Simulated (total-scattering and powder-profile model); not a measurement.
# Ripples and resolution in the pair distribution function of GaPO₄

GaPO₄ in the tetragonal space group I4̄, a = 4.899 Å and c = 7.415 Å (computed by DFT). G(r) was computed from the structure for X-rays, with the data cut at Q = 12, 16 and 25 Å⁻¹.

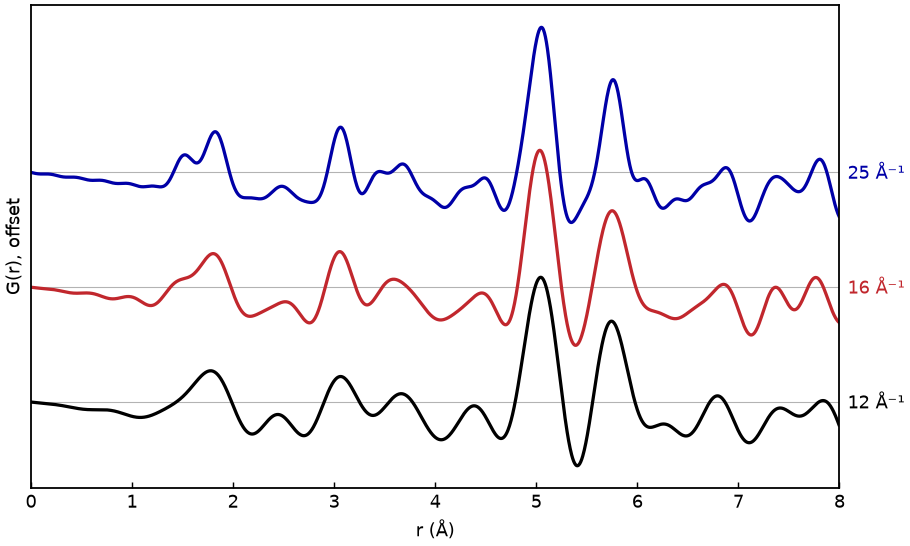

Two distances can be told apart only if they differ by about π/Q_max, which is 0.26 Å at 12 Å⁻¹ and 0.13 Å at 25 Å⁻¹. Thermal motion sets another limit: the pairs at the first distance alone give a peak about 0.23 Å wide, however far the data go. The cut also leaves ripples around every peak, with a period of about 2π/Q_max, 0.52 Å in the lowest curve. They are no distances, though they look like small peaks. The run says nothing on whether this crystal structure is the stable one.
